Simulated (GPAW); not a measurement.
# Optical spectrum of WS2 (Tungstenite), level by level, part 2 of 2

How far do the settings move the optical read-outs of WS2 (Tungstenite)? The cell comes from an older database entry, whose edges can differ from later determinations, mostly by under a per cent.

GPAW 26.7.0; DFT, RPBE, plane-wave PAW (GPAW data sets), scalar-relativistic, RPA, optical limit.

So far, electronic dielectric constant ε∞, mean over x, y and z (by symmetry where fewer were run): step 4 (dielectric function, RPA) 9.85.

The database entry behind the starting cell differs from later determinations by our own check (an axis about 1.4 % long against later determinations), so it need not match the best structure at ambient conditions.

## (8) Fewer bands

How many empty bands does the window need?

This step: DFT, RPBE, plane-wave PAW (GPAW data sets), scalar-relativistic, RPA, optical limit (GPAW 26.7.0).

df.py

```python
from gpaw.response.df import DielectricFunction

df = DielectricFunction('full.gpw', frequencies={'type': 'nonlinear', 'domega0': 0.03, 'omega2': 8},
                        ecut=30,
                        eta=0.1,
                        nbands=38,
                        txt='df.txt')
for direction in ['x']:
    df.get_dielectric_function(xc='RPA', direction=direction, filename=f'df_{direction}.csv')
```

Started as:

```console
> OMP_NUM_THREADS=1 python df.py
```

Numbers of over 12 decimals in the logs are rounded to 6 here.

What it wrote:

```text
Using integrator: PointIntegrator
NonLinearFrequencyDescriptor(from 0.000 to 83.625 eV, 524 points)
Nonperiodic BCs:  [False False False]
Using integrator: PointIntegrator
NonLinearFrequencyDescriptor(from 0.000 to 83.625 eV, 524 points)
Nonperiodic BCs:  [False False False]

Calculating chi0 body with:
    Ground state adapter containing:
    Number of spins: 1
    Number of kpoints: 864
    Number of irreducible kpoints: 100
    Number of completely occupied states: 26
    Number of partially occupied states: 26

    Linear response parametrization:
    q_c: [0.0, 0.0, 0.0]
[...]
Calculating chi0 optical extensions with:
    Ground state adapter containing:
    Number of spins: 1
    Number of kpoints: 864
    Number of irreducible kpoints: 100
    Number of completely occupied states: 26
    Number of partially occupied states: 26

    Linear response parametrization:
    Number of frequency points: 524
    Planewave cutoff: 30.0
    Number of bands: 38
    Number of planewaves: 53
    Broadening (eta): 0.1
Integrating chi0 head and wings.

Symmetries of q_c:
    Direct symmetries (Uq -> q): 12
    Indirect symmetries (TUq -> q): 0
In total 12 allowed symmetries.

100 groups of equivalent kpoints. 88.425926% reduction.

Integral kind: spectral function wings
```

Run time: 27 s. Hardware: 1 thread of Arm Neoverse V1, shared host; peak memory 0.31 GiB.

Numbers from this step:

```
electronic dielectric constant ε∞ along x : 11.82
main peak of Im epsilon, first axis       : 3.002 eV
```

The runs together. Im ε against photon energy; read off at these points:

| photon energy (eV) | base run | fewer bands |
| --- | --- | --- |
| 0.0 | 0 | 0 |
| 1.0 | 0.253 | 0.250 |
| 1.8 | 4.06 | 3.99 |
| 2.0 | 2.61 | 2.57 |
| 3.0 | 16.7 | 16.6 |
| 4.0 | 11.0 | 11.0 |
| 4.7 | 13.4 | 13.4 |
| 5.0 | 11.4 | 11.4 |
| 6.0 | 8.94 | 9.04 |
| 7.0 | 6.21 | 6.55 |
| 8.0 | 3.71 | - |
| 9.0 | 3.21 | - |
| 10.0 | 3.17 | - |
| 11.0 | 3.08 | - |
| 12.0 | 3.04 | - |
| 13.0 | 2.14 | - |
| 14.0 | 1.68 | - |
| 15.0 | 1.42 | - |
| 16.0 | 1.21 | - |
| 17.0 | 0.817 | - |

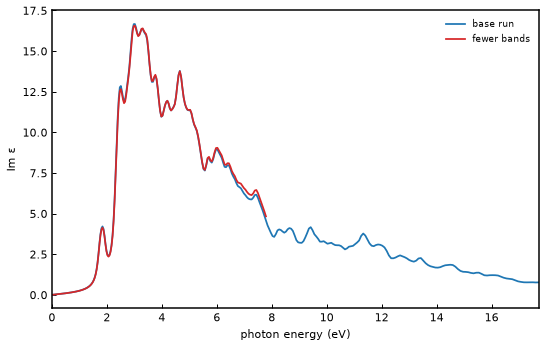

Im ε, plotted against photon energy.

ε∞ along x goes from 12.3 to 11.8 and the main peak stays at 3.00 eV, at about the same cost with the bands' step included (this step alone took 27 s, against 56 s). The two runs hold different numbers of directions, so their times don't compare closely.

## (9) Coarser mesh, 6×6×6

A change of the response mesh tests the sum over the zone.

This step: DFT, RPBE, plane-wave PAW (GPAW data sets), scalar-relativistic, bands at fixed density (GPAW 26.7.0).

nscf.py

```python
from ase.dft.bandgap import bandgap
from gpaw import GPAW, FermiDirac

calc = GPAW('gs.gpw').fixed_density(kpts={'size': (6, 6, 6), 'gamma': True}, nbands=69, convergence={'bands': 63},
                                    occupations=FermiDirac(0.001), txt='nscf.txt')
print('gap (eV)', bandgap(calc, output=None)[0])
print('direct gap (eV)', bandgap(calc, direct=True, output=None)[0])
print('top band over the Fermi level (eV)', min(calc.get_eigenvalues(kpt=k)[62] for k in range(len(calc.get_ibz_k_points()))) - calc.get_fermi_level())
calc.write('full.gpw', mode='all')
```

Started as:

```console
> OMP_NUM_THREADS=1 python nscf.py
```

What it wrote:

```text
Diagonalizing LCAO Hamiltonian
Converting LCAO to pw mode
convergence criteria:
- Maximum integral of absolute [eigenst]ate change: 4e-08 eV^2 / valence electron
maximum number of iterations: 150

SCF iterations
|iter     |      energy | eigst |  dens |
|iter:   1||             | +2.93 |       |
|iter:   2||             | +1.77 |       |
|iter:   3||             | +0.75 |       |
[...]
|iter:  19||             | -7.10 |       |
|iter:  20||             | -7.33 |       |
|iter:  21||             | -7.57c|       |
SCF steps: 21
  __  _  _
 | _ |_)|_||  |
 |__||  | ||/\| - 26.7.0

Versions:
  Python: 3.12.14
  ASE:    3.29.0
  Numpy:  2.5.5
  Scipy:  1.18.1
  Libxc:  7.0.0

Input parameters:
  mode=PW(ecut=450.000000),
  convergence={'bands': 63},
  gpts=array([16, 16, 63]),
  kpts=MonkhorstPack(size=(6, 6, 6), gamma=True),
  maxiter=150,
  nbands=69,
  occupations=Occupations(name='fermi-dirac', width=0.001, fixmagmom=False),
  parallel={},
  xc=XC(name='RPBE')

--- standard output ---
gap (eV) 1.095990
direct gap (eV) 1.740544
top band over the Fermi level (eV) 17.761674
```

It took 2.6 min on 1 thread; peak memory 0.28 GiB.

Against step 3 (now k-mesh 6×6×6), the gap on the k-mesh stays at 1.10 eV.

## (10) Dielectric function on the coarser mesh, 6×6×6

This step: DFT, RPBE, plane-wave PAW (GPAW data sets), scalar-relativistic, RPA, optical limit (GPAW 26.7.0).

df.py, as its differences from that of step 8:

```diff
@@ -5,3 +5,3 @@
                         eta=0.1,
-                        nbands=38,
+                        nbands=63,
                         txt='df.txt')
```

Started as:

```console
> OMP_NUM_THREADS=1 python df.py
```

What it wrote:

```text
Using integrator: PointIntegrator
NonLinearFrequencyDescriptor(from 0.000 to 97.120 eV, 538 points)
Nonperiodic BCs:  [False False False]
Using integrator: PointIntegrator
NonLinearFrequencyDescriptor(from 0.000 to 97.120 eV, 538 points)
Nonperiodic BCs:  [False False False]

Calculating chi0 body with:
    Ground state adapter containing:
    Number of spins: 1
    Number of kpoints: 216
    Number of irreducible kpoints: 34
    Number of completely occupied states: 26
    Number of partially occupied states: 26

    Linear response parametrization:
    q_c: [0.0, 0.0, 0.0]
[...]
Calculating chi0 optical extensions with:
    Ground state adapter containing:
    Number of spins: 1
    Number of kpoints: 216
    Number of irreducible kpoints: 34
    Number of completely occupied states: 26
    Number of partially occupied states: 26

    Linear response parametrization:
    Number of frequency points: 538
    Planewave cutoff: 30.0
    Number of bands: 63
    Number of planewaves: 53
    Broadening (eta): 0.1
Integrating chi0 head and wings.

Symmetries of q_c:
    Direct symmetries (Uq -> q): 12
    Indirect symmetries (TUq -> q): 0
In total 12 allowed symmetries.

34 groups of equivalent kpoints. 84.259259% reduction.

Integral kind: spectral function wings
```

Run time: 21 s. Hardware: 1 thread; peak memory 0.3 GiB.

This step gave:

- electronic dielectric constant ε∞ along x: 13.03

The sum runs over mesh points 0.38 Å⁻¹ apart with no interpolation, so peaks are partly noise of the mesh, and static values can be far off.

The Im ε has structure finer than the step of the table below, so its rows give means over 1 eV, whole bins alone (the curve runs from 0 to 17.7 eV). Peaks (eV: height): base run 3.0: 16.7, 4.7: 13.8; dielectric function on the coarser mesh, 6×6×6 1.8: 14.5, 3.1: 17.7, 3.8: 16.7, 4.2: 15.7, 6.0: 12.9, 8.3: 5.68.

The runs together. Im ε against photon energy; means over each step:

```csv
photon energy (eV),base run,"dielectric function on the coarser mesh, 6×6×6"
1,0.309,0.551
2,4.53,6.28
3,14.9,13.8
4,12.3,13.6
5,11.2,9.74
6,8.26,9.19
7,6.44,6.34
8,4.31,4.30
9,3.71,3.58
10,3.27,3.13
11,3.19,3.50
12,2.82,2.45
13,2.23,2.38
14,1.80,1.92
15,1.50,1.44
16,1.20,1.24
17,0.858,0.810
```

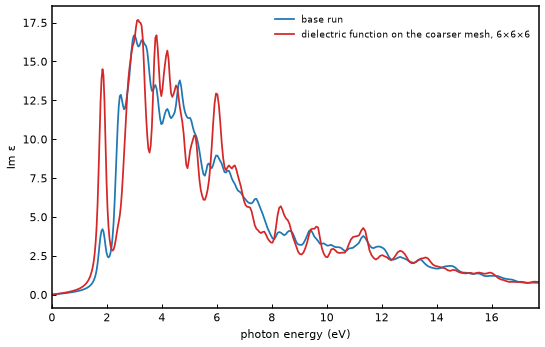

Im ε against photon energy.

ε∞ along x goes from 12.3 to 13.0, in 34 % of the base run's time with the bands' step included (this step alone took 21 s, against 56 s). The two runs hold different numbers of directions, so their times don't compare closely.

## (11) The ladder

Times include the step that made the bands; memory is that of the last step alone.

Times are for 1 thread of Arm Neoverse V1, shared host. The runs compared:

```csv
no.,run,electronic dielectric constant ε∞ along x,time,memory (GiB)
1,"dielectric function, RPA",12.32,8.7 min,0.32
2,ALDA kernel,12.76,8.8 min,0.66
3,tetrahedron sum,13.04,9 min,0.32
4,bootstrap kernel with scissors of 1 eV,10.96,8.7 min,0.32
5,fewer bands,11.82,8.2 min,0.31
6,"dielectric function on the coarser mesh, 6×6×6 (k not converged)",13.03,3 min,0.3
```

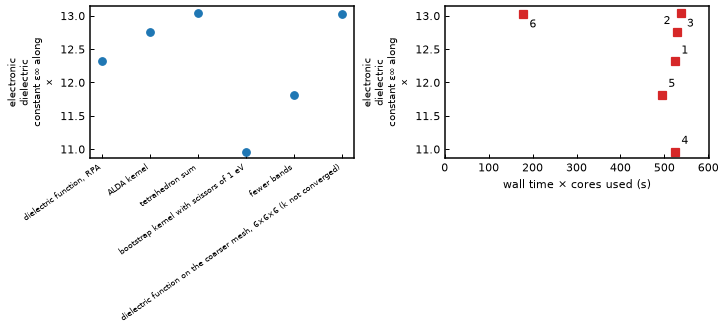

The series as plots; the last panel sets the first result against cost, with the runs numbered as in the table.

## (12) Outcome

```yaml
electronic_dielectric_constant_eps_infinity_mean_over_x_y_and_z_by_symmetry_where_fewer_were_run_rpa: 9.85
main_peak_of_im_epsilon_first_axis: 3.00 eV
```

**Reading.** ε∞ moves most in “bootstrap kernel with scissors of 1 eV, E ∥ x” (-11 %), “tetrahedron sum, E ∥ x” (+6 %) and “dielectric function on the coarser mesh, 6×6×6, E ∥ x” (+6 %). On the mesh the gap is 1.10 eV and the least direct gap 1.74 eV, so on this mesh the band edges lie at different points. Across the runs of step 11 the electronic dielectric constant ε∞ along x runs from 11.0 (bootstrap kernel with scissors of 1 eV) to 13.0 (tetrahedron sum), while the wall time spans a factor of 3.0. In the base spectrum excitons and phonon-assisted transitions are missing; RPBE gaps are as a rule too small, which pulls the onset down and ε∞ up. Long-range and bootstrap kernels model the attraction of electron and hole only roughly. Spin-orbit coupling is left out although heavy atoms are present. The sum runs over mesh points, so small or evenly spaced maxima can still be ripples of the mesh. The curves end at 18 eV, about where the summed bands run out. In this version of GPAW the matrix elements of the optical limit are incomplete, which can lower ε − 1 by up to a tenth where first-row anions or d states rule, and shift it by more in d metals.

[Machine, clock and banner lines and Python warnings are left out of the logs.]

[Logs are printed without paths, hosts, clocks, repeated set-up lines and the standing remarks that a program may print on its own settings, such as how far it seeks lower states.]

[Hosts, paths, dates, database ids (printed as entryN), source tags and the programs' standing remarks are cut or masked in the printed files.]
